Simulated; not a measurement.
Single-point calculation of La2Pd3AuSi4

La2Pd3AuSi4 (P-4m2, 10 atoms in the cell), computed with DFT, LDA, plane waves, PAW, no spin polarisation.

The structure derives from a Materials Project entry. Figures and captions count atoms from 1; the log counts them from 0 in places.

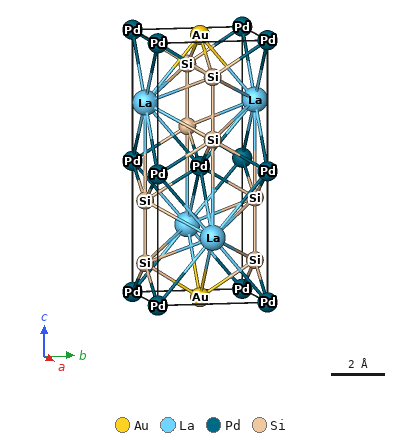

**Figure 1.** The structure as given in the input (ball-and-stick view of the cell of the calculation, seen slightly off an axis). An atom can appear more than once, as a periodic image.

The input
```yaml
crystal:
  lattice:
    - [4.2578951429, 0.0, 0.0]
    - [0.0, 4.2578951429, 0.0]
    - [0.0, 0.0, 9.9927989821]
  atoms:
    - { symbol: Au, position: [0.5, 0.5, 0.0] }
    - { symbol: La, position: [0.5, 0.0, 0.7478252482] }
    - { symbol: La, position: [0.0, 0.5, 0.2521747518] }
    - { symbol: Pd, position: [0.0, 0.0, 0.5] }
    - { symbol: Pd, position: [0.0, 0.0, 0.0] }
    - { symbol: Pd, position: [0.5, 0.5, 0.5] }
    - { symbol: Si, position: [0.0, 0.5, 0.8648720067] }
    - { symbol: Si, position: [0.5, 0.0, 0.3740732982] }
    - { symbol: Si, position: [0.5, 0.0, 0.1351279933] }
    - { symbol: Si, position: [0.0, 0.5, 0.6259267018] }
basis:
  ecutwfc: 420
kpoints:
  mp_grid: { grid: [8, 8, 4] }
hamiltonian:
  xc: lda
scf:
  occupations: { method: gaussian, width: 0.05 }
  convergence: { dr2_threshold: 1.0e-08 }
output:
  forces: true
  eigenvalues: true
  stress: true
```

Launch command:
```bash
dft run input.yaml --threads 8 --pin off --max-ram 14336MiB --backend cpu --events-out ev --progress --plain --runs-dir out
```

What the program printed
```
Warning: output.stress: scf.convergence.dr2_threshold = 1e-8 eV is looser than the 1e-9 eV advised for a printed stress (1e-10 eV for each atom of the cell: 10). What an SCF threshold leaves in a stress goes as its square root, and in the free energy as the threshold itself, and one threshold admits the most on a small cell: of the crystals measured, under no hybrid functional and no lock of the moments, on runs that ended without the residual-converged pass, on stresses that held no estimate of that error, the worst erred by over 100 MPa in a component at 1e-7 eV an atom and by under 5 at 1e-10. Set scf.convergence.dr2_threshold to 1e-9 eV or tighter. The threshold is an SCF's pass mark: one that does not reach it within its budget of iterations ends unconverged, or closes short of it on a stop that the run arms, and scf.convergence.dr2_threshold's page says what that costs each kind of run
Engine: dft, aarch64-unknown-linux-gnu
Pseudopotentials: kind: paw
Pseudopotential: Au, paw, valence charge 19, recommended cutoff 420 eV (normal), Au.paw
Pseudopotential: La, paw, valence charge 11, recommended cutoff 420 eV (normal), La.paw
Pseudopotential: Pd, paw, valence charge 18, recommended cutoff 420 eV (normal), Pd.paw
Pseudopotential: Si, paw, valence charge 4, recommended cutoff 420 eV (normal), Si.paw
Functional definition: SPW92
  exchange = slater_x
  correlation = pw_c
Crystal: 10 atoms, lattice volume = 181.166 Å³
Basis set: ecut = 420 eV, 3473 PW (Γ)
Bands: 67, of which v1, the nominal top of the filled ones, is band 56 counted from 1 (55 counted from 0)
Symmetry: 8 space group operations
Space group: P-4m2 (ITA 115), of the structure as read, at distance tolerance 5.7e-5 Å
k-points: 45 of 256 (time reversal used)
Non-local potential: Au, projectors of the file, l = 0: 3, l = 1: 2, l = 2: 2, l = 3: 1
Non-local potential: La, projectors of the file, l = 0: 3, l = 1: 2, l = 2: 2, l = 3: 3
Non-local potential: Pd, projectors of the file, l = 0: 2, l = 1: 2, l = 2: 2, l = 3: 1
Non-local potential: Si, projectors of the file, l = 0: 2, l = 1: 2, l = 2: 2
PAW form: soft (Blöchl's): semilocal exchange-correlation on the pseudo side does not see the compensation charge
PAW frozen core: Au, regenerated for the run's functional, and the local potential with it (the file was generated under x = pbe(κ = 0.804, μ = 0.2195149727645171), c = pbe(β = 0.06672455060314922))
PAW frozen core: La, regenerated for the run's functional, and the local potential with it (the file was generated under x = pbe(κ = 0.804, μ = 0.2195149727645171), c = pbe(β = 0.06672455060314922))
PAW frozen core: Pd, regenerated for the run's functional, and the local potential with it (the file was generated under x = pbe(κ = 0.804, μ = 0.2195149727645171), c = pbe(β = 0.06672455060314922))
PAW frozen core: Si, regenerated for the run's functional, and the local potential with it (the file was generated under x = pbe(κ = 0.804, μ = 0.2195149727645171), c = pbe(β = 0.06672455060314922))
PAW one-centre angular grid: Au, 590 points (default); XC on 64 Gauss nodes
PAW one-centre angular grid: La, 590 points (default); XC on 64 Gauss nodes
PAW one-centre angular grid: Pd, 590 points (default); XC on 64 Gauss nodes
PAW one-centre angular grid: Si, 110 points (default); XC on 64 Gauss nodes
Initial density: superposition of atomic densities (neutral atoms: chi_scale 0, normalization atom), corrected by the library's trained network
Initial wavefunctions: pseudopotential atomic-orbital guess
Functional: x = slater, c = lda
SCF iter   1: F=—  HF=-47994.858787 eV  |F-HF|=—  |Δ(HF+E_count)|=         —  Δρ=5.89e-3  dr2=4.85e-2  ethr=1.77e-3  ⟨swp⟩=6.4  Hψ=12025  notcnv=0  defer=2
preconditioner: auto → Kerker (q_TF=auto, 2.514 Å⁻¹)  [metal: Δε(μ)=0.016 eV  Ē_g=7.835 eV  σ=0.050 eV  W_gap=0.17  n_scr=54 (ndim 8)  ℏωp=23.9 eV  f_vac=0.000  D(μ)=4.41/eV (n_scr^D=30)]
SCF iter   2: F=—  HF=-47994.850348 eV  |F-HF|=—  |Δ(HF+E_count)|=   8.44e-3  Δρ=2.93e-3  dr2=1.87e-2  ethr=4.37e-5  ⟨swp⟩=2.5  Hψ=6353  notcnv=0  defer=244
SCF iter   3: F=—  HF=-47994.847607 eV  |F-HF|=—  |Δ(HF+E_count)|=   2.74e-3  Δρ=1.41e-3  dr2=5.10e-3  ethr=1.69e-5  ⟨swp⟩=2.0  Hψ=3138  notcnv=0  defer=244
SCF iter   4: F=—  HF=-47994.846510 eV  |F-HF|=—  |Δ(HF+E_count)|=   1.10e-3  Δρ=3.11e-4  dr2=2.64e-4  ethr=4.60e-6  ⟨swp⟩=2.2  Hψ=4402  notcnv=0  defer=244
SCF iter   5: F=—  HF=-47994.846470 eV  |F-HF|=—  |Δ(HF+E_count)|=   3.97e-5  Δρ=2.01e-4  dr2=1.58e-4  ethr=2.38e-7  ⟨swp⟩=2.0  Hψ=5227  notcnv=0  defer=244
SCF iter   6: F=—  HF=-47994.846454 eV  |F-HF|=—  |Δ(HF+E_count)|=   1.59e-5  Δρ=6.98e-5  dr2=9.77e-6  ethr=1.42e-7  ⟨swp⟩=2.0  Hψ=3659  notcnv=0  defer=244
SCF iter   7: F=—  HF=-47994.846450 eV  |F-HF|=—  |Δ(HF+E_count)|=   4.16e-6  Δρ=2.13e-5  dr2=2.68e-6  ethr=8.80e-9  ⟨swp⟩=2.0  Hψ=4139  notcnv=0  defer=244
SCF iter   8: F=—  HF=-47994.846450 eV  |F-HF|=—  |Δ(HF+E_count)|=   2.80e-7  Δρ=1.14e-5  dr2=3.68e-7  ethr=2.42e-9  ⟨swp⟩=2.3  Hψ=4613  notcnv=0  defer=244
SCF iter   9: F=—  HF=-47994.846450 eV  |F-HF|=—  |Δ(HF+E_count)|=   3.74e-8  Δρ=7.03e-6  dr2=1.60e-7  ethr=3.31e-10  ⟨swp⟩=2.0  Hψ=4482  notcnv=0  defer=244
SCF iter  10: F=—  HF=-47994.846449 eV  |F-HF|=—  |Δ(HF+E_count)|=   1.74e-8  Δρ=1.71e-6  dr2=1.05e-8  ethr=1.44e-10  ⟨swp⟩=2.0  Hψ=3715  notcnv=0  defer=244
SCF iter  11: F=-47994.846449 eV  HF=-47994.846449 eV  |F-HF|=8.29e-10  |Δ(HF+E_count)|=  5.82e-10  Δρ=5.97e-7  dr2=1.13e-9  ethr=9.01e-12  ⟨swp⟩=11.5  Hψ=13765  notcnv=0
SCF 1 converged in 11 iterations: F = -47994.846449 eV  dr2 = 1.13e-9
  greatest PAW one-centre occupation: 1.003 electrons in one spin orbital (limit 2), on the Au atom at site 0 (counted from 0), in its partial waves of l = 0
```

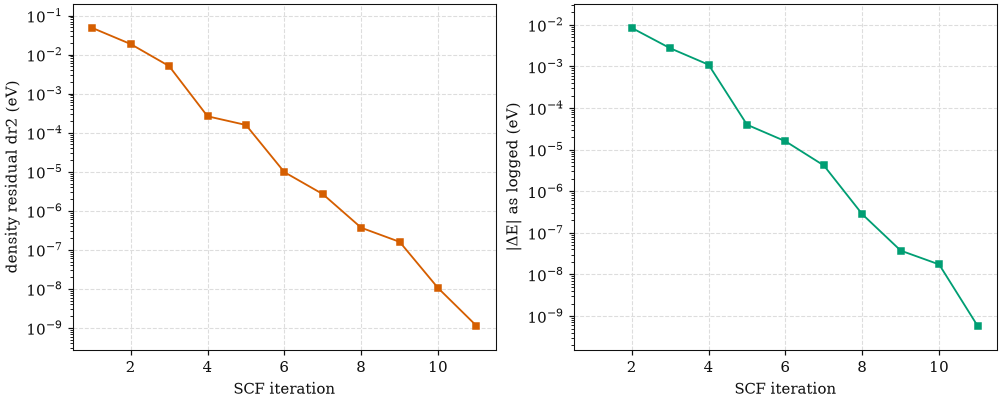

**Figure 2.** Convergence of the self-consistent field: density residual dr2 and size of the energy change against the SCF iteration. The residual falls at every step.

```
SCF converged after 11 iterations
Free energy (F): -47994.846449 eV
Harris-Foulkes:  -47994.846449 eV  (|F-HF|=8.29e-10)
Internal energy: -47994.840711 eV  (E = F + TS)
E sigma→0 (E₀):  -47994.843580 eV
Entropy (-TS):   -0.005738 eV (-0.574 meV/atom)
Fermi energy:    14.445507 eV
--- Per-component energies (eV) ---
  E_band       = -953.748464
  E_kinetic    = 2703.952790
  E_local      = -11643.853644  (includes V_loc(G=0)·N_el)
  E_nonlocal   = 1046.616411
  E_hartree    = 4925.513824
  E_xc         = -1235.386572
  E_vxc        = -1405.131637  (∫ρ·V_xc dr)
  E_paw        = -32722.004717  (= ΣΔE_a)
  E_vpaw       = -1506.359851  (= ΣTr[D̂ρ^β])
  E_aug_tail   = 0.001855  (compensation charges beyond the density's cutoff)
  E_ewald      = -11073.228334
  E_core_change = 3.547675  (= ΣΔE_core)
  E_smearing   = -0.005738  (= −TS)
  E_closure    = 0.000000  (closes the sum)
  Σ components = -47994.846449   (vs F -47994.846449, Δ=0.00e0)
--- Forces (eV/Å), atoms counted from 1 ---
  atom   1  Au     0.00000000     0.00000000     0.00000000
  atom   2  La     0.00000000     0.00000000    -0.00192962
  atom   3  La     0.00000000     0.00000000     0.00192962
  atom   4  Pd     0.00000000     0.00000000     0.00000000
  atom   5  Pd    -0.00000000     0.00000000     0.00000000
  atom   6  Pd    -0.00000000     0.00000000     0.00000000
  atom   7  Si    -0.00000000     0.00000000     0.10886057
  atom   8  Si    -0.00000000     0.00000000     0.12321551
  atom   9  Si     0.00000000     0.00000000    -0.10886057
  atom  10  Si     0.00000000     0.00000000    -0.12321551
  max |Σ_I F_I| component: 2.78e-17 eV/Å
--- Stress (GPa, compression-positive) ---
       -2.917779       0.000000       0.000000
        0.000000      -2.917779       0.000000
        0.000000       0.000000      -3.112652
  P = ⅓ Tr σ = -2.9827 GPa (-29.827 kbar)
--- Band table (eV; the first three rows and the last of 45) ---
  k-point 0: bands = ["-92.1978", "-70.3265", "-70.3155", "-70.1293", "-43.5172", "-43.4944", "-43.4944", "-36.1547", "-36.1547", "-36.1313", "-36.1151", "-36.0779", "-36.0779", "-35.9655", "-35.9163", "-35.9163", "-17.7412", "-17.7381", "-1.6875", "-1.5636", "-1.4015", "-1.4015", "-1.3741", "-1.3741", "3.9385", "4.9764", "5.6193", "6.6621", "8.0623", "8.5063", "8.5469", "8.5469", "8.6544", "9.5455", "9.7272", "9.7272", "9.7586", "10.7521", "10.8136", "10.8136", "11.1643", "11.1643", "11.2609", "11.3285", "12.0161", "12.0264", "12.0399", "12.5778", "12.9540", "12.9540", "13.0194", "13.5172", "13.5172", "13.8323", "14.6901", "14.8501", "15.3301", "15.3301", "16.3527", "16.4464", "16.5594", "16.5594", "16.6116", "16.7872", "16.8773", "16.9489", "16.9888"]
  k-point 1: bands = ["-92.1978", "-70.3265", "-70.3155", "-70.1293", "-43.5172", "-43.4944", "-43.4944", "-36.1547", "-36.1547", "-36.1313", "-36.1151", "-36.0779", "-36.0779", "-35.9655", "-35.9163", "-35.9163", "-17.7407", "-17.7385", "-1.6702", "-1.5825", "-1.4011", "-1.4011", "-1.3746", "-1.3746", "4.0367", "4.7696", "5.7983", "6.4845", "8.1974", "8.5083", "8.5491", "8.5491", "8.6545", "9.6525", "9.7205", "9.7205", "9.7585", "10.7501", "10.8261", "10.8261", "11.1141", "11.1545", "11.1545", "11.3145", "11.7135", "12.0400", "12.5085", "12.5778", "12.9959", "12.9959", "13.0194", "13.4428", "13.4428", "13.9944", "14.1427", "14.7367", "15.5023", "15.5023", "16.3418", "16.3807", "16.3807", "16.4689", "16.7874", "16.7917", "16.8465", "16.9429", "17.0125"]
  k-point 2: bands = ["-92.1978", "-70.3265", "-70.3155", "-70.1293", "-43.5172", "-43.4944", "-43.4944", "-36.1547", "-36.1547", "-36.1313", "-36.1151", "-36.0779", "-36.0779", "-35.9655", "-35.9163", "-35.9163", "-17.7397", "-17.7396", "-1.6315", "-1.6229", "-1.4006", "-1.4006", "-1.3751", "-1.3751", "4.2067", "4.5213", "6.0958", "6.1706", "8.3699", "8.4564", "8.5512", "8.5512", "8.6545", "9.7138", "9.7138", "9.7584", "9.8001", "10.6629", "10.8402", "10.8402", "11.1406", "11.1426", "11.1426", "11.1615", "11.6190", "12.0404", "12.5778", "13.0194", "13.0626", "13.0626", "13.1912", "13.2508", "13.3448", "13.3448", "14.3623", "14.4615", "15.8856", "15.8856", "15.9806", "15.9806", "16.3206", "16.4832", "16.8008", "16.8217", "16.8937", "16.9235", "17.0427"]
  k-point 44: bands = ["-92.1978", "-70.3224", "-70.3196", "-70.1292", "-43.5170", "-43.4950", "-43.4950", "-36.1638", "-36.1638", "-36.1241", "-36.1217", "-36.0707", "-36.0707", "-35.9653", "-35.9172", "-35.9172", "-17.7065", "-17.7065", "-1.6889", "-1.6815", "-1.6505", "-1.6485", "-1.5105", "-1.5105", "5.1304", "5.1304", "7.0894", "7.0894", "7.9966", "8.0705", "9.0249", "9.0461", "9.1075", "9.2525", "9.7985", "9.7985", "10.6675", "10.6842", "10.8052", "10.8052", "10.8794", "10.9318", "10.9466", "10.9927", "11.3789", "11.3789", "11.6550", "11.6550", "12.0609", "12.0609", "12.7263", "13.2034", "13.2735", "13.3061", "13.3307", "13.3707", "13.7976", "13.8015", "16.3920", "16.3920", "16.5955", "16.6417", "16.6696", "16.6702", "16.8474", "16.8507", "16.8522"]
```

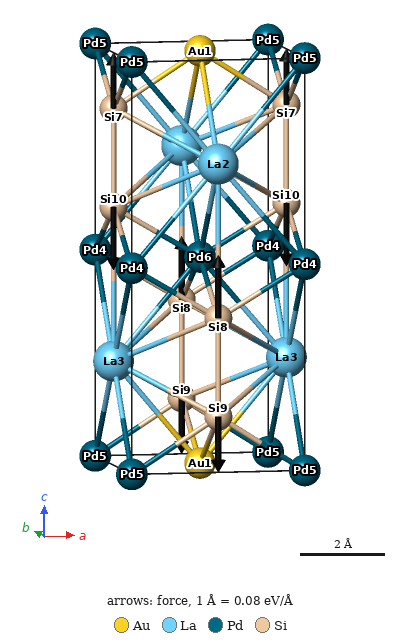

**Figure 3.** Forces on the atoms as black arrows (ball-and-stick view of the cell of the calculation, seen slightly off an axis; atoms are numbered from 1 in the order of the input); the smallest are left out. The largest act on Si8, Si10 (0.12 eV/Å); Si7, Si9 (0.11 eV/Å). The geometry is not a stationary point of this energy.

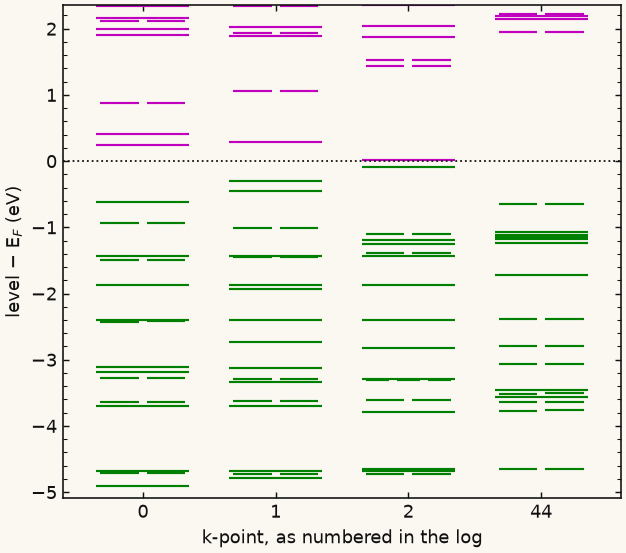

**Figure 4.** Kohn–Sham levels near the Fermi level (dotted) at the few k-points that the log prints; levels within 0.02 eV of each other stand side by side. The system is metallic on the full mesh.

Summary

- outcome: converged
- space group (tolerance 0.01 Å): P-4m2 (115)
- electrons treated: 111
- free energy: −47994.8464 eV
- Fermi energy: 14.446 eV
- gap on the k-point mesh: none (metallic)
- pressure: −2.98 GPa
- largest force (length of the vector): 0.123 eV/Å
- hardware: 8 threads of Arm Neoverse V1, 24 GiB of memory available, shared host
- wall time: 9.8 s (CPU time 75 s)
- peak memory: 0.97 GiB

Notes

Settings chosen away from the usual ones: hamiltonian.xc set to lda (from pbesol); scf.convergence.dr2_threshold set to 1e-08. The program warns: the SCF threshold is looser than advised for the printed stress. Spin–orbit coupling is left out, which matters for Au.
